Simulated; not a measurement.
# G0W0 on several functionals: SnS (Pnma)

Aim: G0W0 for SnS (Pnma) on several starting functionals, at one mesh, band count and screening cutoff.

Calculated with an electronic-structure code; G0W0 on several functionals, plane waves, PAW.

In doubt: masses and optical values from hybrid runs of this build are listed as unsure (step 4), which bears on the screening that GW takes from such a start.

## Step 1: Set-up

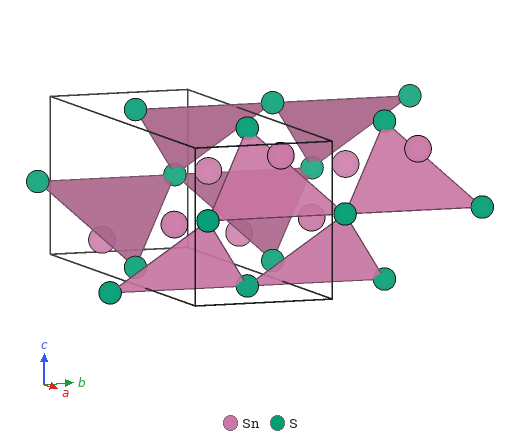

The starting structure, seen slightly off an axis (tin pink, sulfur teal). 1×2×1 cells are drawn. Some periodic images of atoms are drawn too.

The cell and positions come from the Crystallography Open Database and are kept as given unless a step says otherwise. The default PAW set here is soft_2. Its files were made with PBE.

## Step 2: G0W0 on PBEsol

G0W0 replaces the xc potential by the self-energy, built once from these orbitals. Only a window of levels is corrected, while the sums run over the empty bands that the input names.

This step: G0W0 on PBEsol, plane waves, PAW.

input.yaml

```yaml
crystal:
  lattice:
    - [11.2, 0.0, 0.0]
    - [0.0, 3.987, 0.0]
    - [0.0, 0.0, 4.334]
  atoms:
    - { symbol: Sn, position: [0.1194, 0.25, 0.1198] }
    - { symbol: Sn, position: [0.3806, 0.75, 0.6198] }
    - { symbol: Sn, position: [0.6194, 0.25, 0.3802] }
    - { symbol: Sn, position: [0.8806, 0.75, 0.8802] }
    - { symbol: S, position: [0.8508, 0.25, 0.4793] }
    - { symbol: S, position: [0.6492, 0.75, 0.9793] }
    - { symbol: S, position: [0.3508, 0.25, 0.0207] }
    - { symbol: S, position: [0.1492, 0.75, 0.5207] }
kpoints:
  mp_grid: { grid: [2, 4, 4] }
hamiltonian:
  xc: pbesol
scf:
  occupations: { method: fixed }
gw:
  n_empty_bands: 1061
  ecut_chi: 180.0
  qp_bands: [v2, c2]
  qp_kpoints: band_edges
  screening: { model: contour_deformation }
```

Run with:

```sh
$ dft run input.yaml --threads 2 --pin off --max-ram 92160MiB --backend cuda --events-out ev --progress --plain --runs-dir out --devices 1 --max-vram 13GiB  # rebuilt from the run's record
```

Numbers of over 12 decimals in the logs are rounded to 6 here.

The program printed:

```text
GPUs: using 1 of 1 available (devices: 1).
Engine: dft, x86_64-unknown-linux-gnu
Pseudopotentials: kind: paw
Pseudopotential: Sn, paw, valence charge 14, recommended cutoff 420 eV (normal), Sn.paw
Pseudopotential: S, paw, valence charge 6, recommended cutoff 420 eV (normal), S.paw
Functional definition: PBEsol
  exchange = pbesol_x
  correlation = pbesol_c
device memory: the entry about to start is reckoned to put 1.9 GiB on a device that reports 56.7 GiB free (of which the cap on the GPU budget leaves the run 13.0 GiB)
GPU FFT provider: cuFFT
GPU libraries: cuBLAS 13.8.2, cuFFT 12.4.0, cuSOLVER 12.3.4
Crystal: 8 atoms, lattice volume = 193.532 Å³
Basis set: ecut = 420 eV, 3783 PW (Γ)
Bands: 48, of which v1, the nominal top of the filled ones, is band 40 counted from 1 (39 counted from 0)
Symmetry: 8 space group operations
Space group: Pnma (ITA 62), of the structure as read, at distance tolerance 5.8e-5 Å
k-points: 18 of 32
Non-local potential: Sn, projectors of the file, l = 0: 2, l = 1: 2, l = 2: 2, l = 3: 2
Non-local potential: S, projectors of the file, l = 0: 2, l = 1: 2, l = 2: 2
PAW form: soft (Blöchl's): semilocal exchange-correlation on the pseudo side does not see the compensation charge
PAW frozen core: Sn, regenerated for the run's functional, and the local potential with it (the file was generated under x = pbe(κ = 0.804, μ = 0.219515), c = pbe(β = 0.066725))
PAW frozen core: S, regenerated for the run's functional, and the local potential with it (the file was generated under x = pbe(κ = 0.804, μ = 0.219515), c = pbe(β = 0.066725))
PAW one-centre angular grid: Sn, 590 points (default); XC on 64 Gauss nodes
PAW one-centre angular grid: S, 110 points (default); XC on 64 Gauss nodes
Initial density: superposition of atomic densities (neutral atoms: chi_scale 0, normalization atom), corrected by the library's trained network
Initial wavefunctions: pseudopotential atomic-orbital guess
GPU buffer pool allocated for 60750 grid points (all kernels)
GPU transforms: local potential and band sums: pruned to the plane-wave sphere, on 75×27×30
Functional: x = pbesol(κ = 0.804, μ = 0.123457), c = pbesol(β = 0.046)
SCF iter   1: F=—  HF=-27342.606792 eV  |F-HF|=—  |Δ(HF+E_count)|=         —  Δρ=5.63e-3  dr2=1.14e-1  ethr=1.77e-3  ⟨swp⟩=4.7  Hψ=2939  notcnv=0  defer=99
preconditioner: auto → Resta (q_TF=auto, 2.355 Å⁻¹)  ε∞=3.2  [insulator: Δε(μ)=0.878 eV  Ē_g=16.137 eV  n_scr=48 (ndim 8)  ℏωp=23.9 eV  f_vac=0.000  ε∞_Penn≈3.2]
SCF iter   2: F=—  HF=-27342.572822 eV  |F-HF|=—  |Δ(HF+E_count)|=   3.40e-2  Δρ=1.61e-3  dr2=5.25e-3  ethr=1.43e-4  ⟨swp⟩=2.0  Hψ=1210  notcnv=0  defer=103
SCF iter   3: F=—  HF=-27342.571558 eV  |F-HF|=—  |Δ(HF+E_count)|=   1.26e-3  Δρ=5.90e-4  dr2=6.04e-4  ethr=6.56e-6  ⟨swp⟩=2.0  Hψ=1575  notcnv=0  defer=103
SCF iter   4: F=—  HF=-27342.571589 eV  |F-HF|=—  |Δ(HF+E_count)|=   3.03e-5  Δρ=1.87e-4  dr2=6.59e-5  ethr=7.55e-7  ⟨swp⟩=1.5  Hψ=993  notcnv=0  defer=94
SCF iter   5: F=—  HF=-27342.571606 eV  |F-HF|=—  |Δ(HF+E_count)|=   1.73e-5  Δρ=2.71e-5  dr2=1.26e-6  ethr=8.24e-8  ⟨swp⟩=2.2  Hψ=1249  notcnv=0  defer=64
SCF iter   6: F=-27342.571607 eV  HF=-27342.571607 eV  |F-HF|=3.38e-8  |Δ(HF+E_count)|=   9.11e-7  Δρ=5.75e-6  dr2=7.08e-8  ethr=1.25e-10  ⟨swp⟩=11.4  Hψ=3707  notcnv=0
SCF 1 converged in 6 iterations: F = -27342.571607 eV  dr2 = 7.08e-8
  greatest PAW one-centre occupation: 0.992 electrons in one spin orbital (limit 2), on the Sn atom at site 2 (counted from 0), in its partial waves of l = 2
device memory: the entry about to start is reckoned to put 2.2 GiB (of the 2.3 GiB reckoned in all, the device holds 0.1 GiB already) on a device that reports 55.2 GiB free (of which the cap on the GPU budget leaves the run 12.9 GiB)
NSCF: frozen V_eff on 18 k-points
the band table was solved once the SCF had ended and its energy, with any forces and stress, was formed, with the checks that follow a solve (3264 applications of the Hamiltonian). They found nothing against the state; the energy, forces and stress were not computed again (output.eigenvalues in the input reference)
device memory: the entry about to start is reckoned to put 6.1 GiB on a device that reports 51.2 GiB free (of which the cap on the GPU budget leaves the run 13.0 GiB)
NSCF: frozen V_eff on 18 k-points
G₀W₀ screening: q 1/18
[... further progress lines ...]
SCF converged after 6 iterations
Free energy (F): -27342.571607 eV
Harris-Foulkes:  -27342.571607 eV  (|F-HF|=3.38e-8)
Internal energy: -27342.571607 eV  (E = F + TS)
E sigma→0 (E₀):  -27342.571607 eV
Fermi energy:    8.087891 eV
--- Per-component energies (eV) ---
  E_band       = -411.494897
  E_kinetic    = 1168.039148
  E_local      = -4305.215753  (includes V_loc(G=0)·N_el)
  E_nonlocal   = -8.281932
  E_hartree    = 2447.046001
  E_xc         = -1903.139998
  E_vxc        = -738.103692  (∫ρ·V_xc dr)
  E_paw        = -18586.935582  (= ΣΔE_a)
  E_vpaw       = -1422.023671  (= ΣTr[D̂ρ^β])
  E_aug_tail   = 0.000005  (compensation charges beyond the density's cutoff)
  E_ewald      = -6155.470652
  E_core_change = 1.387156  (= ΣΔE_core)
  E_smearing   = -0.000000  (= −TS)
  E_closure    = 0.000000  (closes the sum)
  Σ components = -27342.571607   (vs F -27342.571607, Δ=0.00e0)
--- Band table (eV; the first three rows and the last of 18) ---
  k-point 0: bands = [... 36 lower, 6.2574, 6.9514, 7.3610, 7.6204, 9.0214, 10.9869, 11.0308, 11.1350, ... 4 higher]
  k-point 1: bands = [... 36 lower, 6.7925, 6.9982, 7.5786, 7.8714, 9.4850, 9.5781, 10.5748, 10.7132, ... 4 higher]
  k-point 2: bands = [... 36 lower, 7.1549, 7.1549, 8.0414, 8.0414, 9.5922, 9.5922, 10.0916, 10.0916, ... 4 higher]
  k-point 17: bands = [... 36 lower, 6.4928, 6.4928, 6.4928, 6.4928, 10.7319, 10.7319, 10.7319, 10.7319, ... 4 higher]
--- G₀W₀: contour deformation, 7 samples at zero and on the imaginary axis and 1 off it, 32 q-points, 1061 empty bands' worth ---
  eigenvalues of the whole cell's RPA ε∞ on this k-mesh (on a slab, of 1 + 4πα/V) = 13.0594, 13.6251, 18.6884; static W/v taken at q = 0 is 0.068721
  bands read: the sum over 1101 bands ends inside a degenerate multiplet in 14 slots, whose members it reads at an even weight; the widest, k=15: bands 1101 to 1104 (counted from 1) at 1/4 each
  gw.qp_kpoints: band_edges: 9 of 18 stored k-points solved, in 1 pass; an edge of the gap read off the rows below is read off those points alone
    valence top: of the k-points left out ik 13 came nearest to being solved in a further pass, in band 39 (counted from 1, as in the quasiparticle table): it holds the edge there only if its correction is more favourable than any solved in that band by at least 0.526 eV; those differ by 0.135 eV
    conduction bottom: of the k-points left out ik 7 came nearest to being solved in a further pass, in band 41 (counted from 1, as in the quasiparticle table): it holds the edge there only if its correction is more favourable than any solved in that band by at least 0.471 eV; those differ by 0.059 eV
    ik  band        ε_KS         Σx   Σc(E_QP)       V_xc       Z   E_QP_lin       E_QP  E_QP is
     0    39      7.3610   -16.7521     1.4865   -14.7558  0.7330     6.8451     6.8512  root
     0    40      7.6204   -16.7367     1.1832   -15.0731  0.7374     7.1353     7.1400  root
     0    41      9.0214    -8.2632    -3.6131   -11.9120  0.7762     9.0571     9.0571  root
     0    42     10.9869    -6.8336    -4.2664   -11.1526  0.7631    11.0395    11.0395  root
     1    39      7.5786   -16.3373     0.9631   -14.9155  0.7416     7.1158     7.1199  root
     1    40      7.8714   -16.4467     0.6576   -15.3416  0.7461     7.4205     7.4238  root
     1    41      9.4850    -8.4238    -3.8052   -12.2933  0.7716     9.5494     9.5493  root
     1    42      9.5781    -8.7658    -3.7027   -12.4927  0.7717     9.6023     9.6023  root
     2    39      8.0414   -15.4580     0.0720   -15.0116  0.7563     7.6650     7.6671  root
     2    40      8.0414   -15.4580     0.0720   -15.0116  0.7563     7.6650     7.6671  root
     2    41      9.5922    -9.3145    -3.6132   -12.9361  0.7688     9.6006     9.6006  root
     2    42      9.5922    -9.3145    -3.6132   -12.9361  0.7688     9.6006     9.6006  root
     3    39      7.3556   -15.8433     0.9663   -14.3934  0.7425     6.8669     6.8721  root
     3    40      7.9034   -16.3174     0.4491   -15.4131  0.7514     7.4449     7.4482  root
     3    41      9.2547    -8.5355    -3.5631   -12.1043  0.7717     9.2604     9.2604  root
     3    42      9.5083    -8.1744    -3.8428   -12.0782  0.7735     9.5693     9.5692  root
     4    39      7.2638   -15.7463     0.9193   -14.3405  0.7446     6.7723     6.7773  root
     4    40      7.5280   -16.1560     0.8896   -14.7841  0.7454     7.0411     7.0456  root
     4    41      9.3663    -9.0947    -3.7324   -12.8739  0.7717     9.4131     9.4131  root
     4    42      9.9718    -8.2391    -3.9000   -12.2024  0.7669    10.0352    10.0351  root
     6    39      7.2143   -16.0899     1.0105   -14.5717  0.7451     6.7012     6.7067  root
     6    40      7.2143   -16.0899     1.0105   -14.5717  0.7451     6.7012     6.7067  root
     6    41      9.3466    -8.2141    -3.6597   -11.8983  0.7720     9.3711     9.3710  root
     6    42      9.3466    -8.2141    -3.6597   -11.8983  0.7720     9.3711     9.3710  root
[...]
12    39      7.6213   -16.2731     0.8612   -14.9410  0.7441     7.1464     7.1506  root
    12    40      7.6213   -16.2731     0.8612   -14.9410  0.7441     7.1464     7.1506  root
    12    41      9.8942    -8.8480    -3.7415   -12.6059  0.7636     9.9106     9.9106  root
    12    42      9.8942    -8.8480    -3.7415   -12.6059  0.7636     9.9106     9.9106  root
    15    39      7.0491   -15.3634     0.9125   -13.9722  0.7458     6.5656     6.5705  root
    15    40      7.0491   -15.3634     0.9125   -13.9722  0.7458     6.5656     6.5705  root
    15    41      9.7421    -9.4694    -3.7155   -13.2000  0.7645     9.7573     9.7573  root
    15    42      9.7421    -9.4694    -3.7155   -13.2000  0.7645     9.7573     9.7573  root
```

Elapsed: 2.4 min, on 1 × NVIDIA H100 80GB HBM3 (shared by 6 runs) with 2 threads of AMD EPYC 7R13 (Zen 3), shared host; peak memory 5.4 GiB.

In the SCF lines HF is the Harris–Foulkes energy and dr2 the Hartree energy of the density residual, in eV; the loop may stop once dr2 is under the threshold and the program's other checks hold. Hψ counts applications of the Hamiltonian.

Numbers from this step:

| Item | Value |
| --- | --- |
| bands summed | 1101 |
| RPA ε∞ on this mesh (eigenvalues) | 13.06, 13.63, 18.69 |
| plane waves in the screening matrix | 1065 |
| q-points in the mesh | 32 |
| G0W0 gap on the mesh | 1.371 eV |
| k of the valence top | -0.5, 0, -0.5 |
| k of the conduction bottom | 0, 0, 0 |
| starting gap on the mesh | 0.9335 eV |
| Z at the valence top | 0.7551 |
| Z at the conduction bottom | 0.7762 |
| least direct G0W0 gap on the computed points | 1.812 eV |

The gap on the mesh goes from 0.93 eV to 1.37 eV, a correction of +0.44 eV. Between the two edge states, bare exchange in place of the xc potential would open the gap by 4.19 eV, and correlation takes back 3.75 eV.

## Step 3: G0W0 on PBE

One-shot GW remembers its start. Another functional's orbitals and levels show by how much.

This step: G0W0 on PBE, plane waves, PAW.

Changes to input.yaml since step 2:

```diff
@@ -17,3 +17,3 @@
 hamiltonian:
-  xc: pbesol
+  xc: pbe
 scf:
```

The program printed:

```text
GPUs: using 1 of 1 available (devices: 1).
[...]
GPU FFT provider: cuFFT
GPU libraries: cuBLAS 13.8.2, cuFFT 12.4.0, cuSOLVER 12.3.4
Crystal: 8 atoms, lattice volume = 193.532 Å³
Basis set: ecut = 420 eV, 3783 PW (Γ)
Bands: 48, of which v1, the nominal top of the filled ones, is band 40 counted from 1 (39 counted from 0)
[... 1 set-up line as in the run before ...]
[...]
k-points: 18 of 32
[...]
GPU buffer pool allocated for 60750 grid points (all kernels)
[...]
SCF iter   1: F=—  HF=-27708.697787 eV  |F-HF|=—  |Δ(HF+E_count)|=         —  Δρ=1.55e-3  dr2=6.80e-3  ethr=1.77e-3  ⟨swp⟩=4.7  Hψ=2938  notcnv=0  defer=99
[...]
SCF iter   6: F=-27708.694846 eV  HF=-27708.694846 eV  |F-HF|=3.04e-9  |Δ(HF+E_count)|=   1.77e-7  Δρ=3.09e-6  dr2=1.56e-8  ethr=1.25e-10  ⟨swp⟩=10.6  Hψ=3367  notcnv=0
SCF 1 converged in 6 iterations: F = -27708.694846 eV  dr2 = 1.56e-8
[...]
NSCF: frozen V_eff on 18 k-points
[...]
G₀W₀ screening: q 1/18
[... further progress lines ...]
SCF converged after 6 iterations
Free energy (F): -27708.694846 eV
[...]
Internal energy: -27708.694846 eV  (E = F + TS)
E sigma→0 (E₀):  -27708.694846 eV
Fermi energy:    8.232163 eV
[...]
--- Band table (eV; the first three rows and the last of 18) ---
  k-point 0: bands = [... 36 lower, 6.3685, 7.0867, 7.4820, 7.7446, 9.2216, 11.2101, 11.2567, 11.3265, ... 4 higher]
  k-point 1: bands = [... 36 lower, 6.9298, 7.1258, 7.7107, 8.0019, 9.6840, 9.7823, 10.7687, 10.8885, ... 4 higher]
  k-point 2: bands = [... 36 lower, 7.3062, 7.3062, 8.1938, 8.1938, 9.7886, 9.7886, 10.2701, 10.2701, ... 4 higher]
  k-point 17: bands = [... 36 lower, 6.6208, 6.6208, 6.6208, 6.6208, 10.9260, 10.9260, 10.9260, 10.9260, ... 4 higher]
[...]
0    39      7.4820   -16.8428     1.5319   -14.7604  0.7338     6.9245     6.9315  root
     0    40      7.7446   -16.7957     1.2150   -15.0590  0.7384     7.2174     7.2229  root
     0    41      9.2216    -8.2328    -3.5916   -11.7273  0.7771     9.1246     9.1244  root
     0    42     11.2101    -6.8479    -4.2379   -11.0023  0.7636    11.1267    11.1265  root
     1    39      7.7107   -16.3673     0.9832   -14.8733  0.7428     7.1947     7.1998  root
     1    40      8.0019   -16.5083     0.6941   -15.3126  0.7472     7.4961     7.5004  root
     1    41      9.6840    -8.4111    -3.7779   -12.1286  0.7725     9.6236     9.6236  root
     1    42      9.7823    -8.7101    -3.6967   -12.3099  0.7728     9.6855     9.6853  root
[...]
15    39      7.1934   -15.4274     0.9602   -13.9044  0.7469     6.6239     6.6307  root
    15    40      7.1934   -15.4274     0.9602   -13.9044  0.7469     6.6239     6.6307  root
    15    41      9.9287    -9.4222    -3.6990   -13.0351  0.7658     9.8427     9.8426  root
    15    42      9.9287    -9.4222    -3.6990   -13.0351  0.7658     9.8427     9.8426  root
```

Elapsed: 55 s, on 1 × NVIDIA H100 80GB HBM3 (shared by 6 runs) with 2 threads; peak memory 5.4 GiB; 78 s of CPU time.

This step gave:

| Quantity | Value |
| --- | --- |
| bands summed | 1101 |
| RPA ε∞ on this mesh (eigenvalues) | 12.51, 13.14, 17.36 |
| plane waves in the screening matrix | 1065 |
| q-points in the mesh | 32 |
| G0W0 gap on the mesh | 1.369 eV |
| k of the valence top | -0.5, 0, -0.5 |
| k of the conduction bottom | 0, 0, 0 |
| starting gap on the mesh | 0.9894 eV |
| Z at the valence top | 0.7560 |
| Z at the conduction bottom | 0.7771 |
| least direct G0W0 gap on the computed points | 1.820 eV |

Against the run with 2×4×4 mesh, 1061 empty bands, screening to 180 eV on PBEsol, the gap moves by −0.002 eV, while the start moved by +0.06 eV.

## Step 4: G0W0 on HSE06

This step: G0W0 on HSE06, plane waves, PAW.

Changes to input.yaml since step 3:

```diff
@@ -17,3 +17,3 @@
 hamiltonian:
-  xc: pbe
+  xc: hse06
 scf:
```

The program printed:

```text
GPUs: using 1 of 1 available (devices: 1).
[...]
davidson cushion auto → on  (no smearing: the cushion is to keep the highest requested band from converging to the state above it; pin scf.eigensolver.cushion to override)
[...]
GPU FFT provider: cuFFT
GPU libraries: cuBLAS 13.8.2, cuFFT 12.4.0, cuSOLVER 12.3.4
Crystal: 8 atoms, lattice volume = 193.532 Å³
Basis set: ecut = 420 eV, 3783 PW (Γ)
[...]
1    41      9.9264    -8.1414    -3.7215   -11.6924  0.7950     9.7563     9.7559  root
     1    42     10.0062    -8.4016    -3.6906   -11.9048  0.7951     9.8192     9.8188  root
[...]
15    39      6.7977   -15.4327     0.8900   -14.2279  0.7727     6.4814     6.4829  root
    15    40      6.7977   -15.4327     0.8900   -14.2279  0.7727     6.4814     6.4829  root
    15    41     10.1498    -9.0020    -3.6741   -12.4945  0.7895     9.9686     9.9682  root
    15    42     10.1498    -9.0020    -3.6741   -12.4945  0.7895     9.9686     9.9682  root
[key lines of the parts left out:]
Free energy (F): -27727.031583 eV
Fermi energy:    8.029860 eV
```

The job ended after 6.7 min (1 × NVIDIA H100 80GB HBM3 (shared by 6 runs) with 2 threads; peak memory 5.7 GiB; 8.8 min of CPU time).

Numbers from this step:

| Item | Value |
| --- | --- |
| bands summed | 1101 |
| RPA ε∞ on this mesh (eigenvalues) | 9.791, 10.47, 12.24 |
| plane waves in the screening matrix | 1065 |
| G0W0 gap on the mesh | 1.574 eV |
| k of the valence top | -0.5, 0, -0.5 |
| k of the conduction bottom | 0, 0, 0 |
| starting gap on the mesh | 1.381 eV |
| least direct G0W0 gap on the computed points | 2.046 eV |

Against the run with 2×4×4 mesh, 1061 empty bands, screening to 180 eV on PBE, the gap moves by +0.20 eV, while the start moved by +0.39 eV.

## Step 5: Side by side

All on the 2×4×4 mesh with 1061 empty bands and screening to 180 eV. Times are wall times on 1 × NVIDIA H100 80GB HBM3 (shared by 6 runs) with 2 threads of AMD EPYC 7R13 (Zen 3), shared host, good to a factor of about two.

| start | starting gap (eV) | shift (eV) | G0W0 gap (eV) | RPA ε∞ (harmonic mean) | Z (valence, conduction) | time |
| --- | --- | --- | --- | --- | --- | --- |
| PBEsol | 0.93 | +0.44 | 1.37 | 14.74 | 0.76, 0.78 | 2.4 min |
| PBE | 0.99 | +0.38 | 1.37 | 14.04 | 0.76, 0.78 | 55 s |
| HSE06 | 1.38 | +0.19 | 1.57 | 10.74 | 0.78, 0.80 | 6.7 min |

The parts of the quasiparticle energy at the two band edges (eV; QP = start + Σx + Σc − Vxc):

| run | edge | start | Σx | Σc | Vxc | Z | QP |
| --- | --- | --- | --- | --- | --- | --- | --- |
| PBEsol | valence top | 8.09 | -16.02 | 0.14 | -15.48 | 0.76 | 7.69 |
| PBEsol | conduction bottom | 9.02 | -8.26 | -3.61 | -11.91 | 0.78 | 9.06 |
| PBE | valence top | 8.23 | -16.10 | 0.19 | -15.43 | 0.76 | 7.76 |
| PBE | conduction bottom | 9.22 | -8.23 | -3.59 | -11.73 | 0.78 | 9.12 |
| HSE06 | valence top | 8.03 | -16.08 | 0.18 | -15.54 | 0.78 | 7.67 |
| HSE06 | conduction bottom | 9.41 | -7.97 | -3.56 | -11.36 | 0.80 | 9.24 |

For a hybrid start, Vxc holds its share of exact exchange.

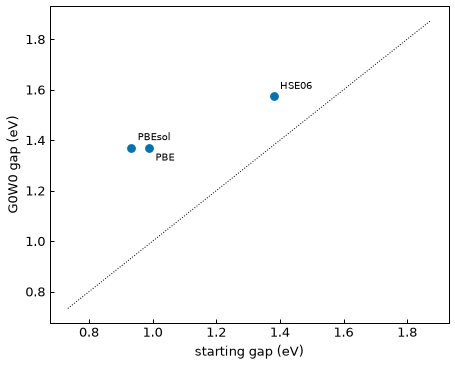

G0W0 gap against starting gap; on the dotted line the correction would vanish.

## Step 6: Summary of results

- G0W0@PBEsol: 1.37 eV (start 0.93 eV)
- G0W0@PBE: 1.37 eV (start 0.99 eV)
- G0W0@HSE06: 1.57 eV (start 1.38 eV)
- known limits: not at the basis limit; no spin-orbit coupling; coarse k mesh

**Reading.** The starting gaps span 0.45 eV and the G0W0 gaps 0.20 eV. Between PBEsol and HSE06, 0.20 eV of the 0.45 eV survives, 45 %. HSE06 screens less than PBEsol (ε∞ 10.74 against 14.74). Of the 0.20 eV by which its G0W0 gap is higher, the correlation part gives +0.01 eV, and exchange with the one-particle terms, which follow the orbitals, +0.19 eV. The smallest correction, +0.19 eV, is on HSE06, the start nearest to reproducing itself. Bands and cutoff are finite, so the gap is not at the basis limit. The miss can reach some tenths of an eV and take either sign; the mesh is an error of its own. The 2×4×4 mesh is coarse for this cell (its supercell is 16 Å along the shortest edge). The RPA ε∞ on it, from the PBEsol start, is 13.06, 13.63 and 18.69; such meshes misread the long-range screening, most where the gap is narrow. The many-body steps are scalar-relativistic: spin-orbit coupling is not in them.

[Paths, hosts, dates, memory and timing lines, banners, echoed tables and standing remarks are left out of the program output.]

[Logs are printed without paths, hosts, clocks, repeated set-up lines and the standing remarks that a program may print on its own settings, such as how far it seeks lower states.]

[Runs of the session that timed out or met a known fault of the program may be left out.]

[Cells called generated may have been cut or substituted from an entry of the Crystallography Open Database or the Materials Project.]

[Hosts, paths, dates, database ids (printed as entryN), source tags and the programs' standing remarks are cut or masked in the printed files.]
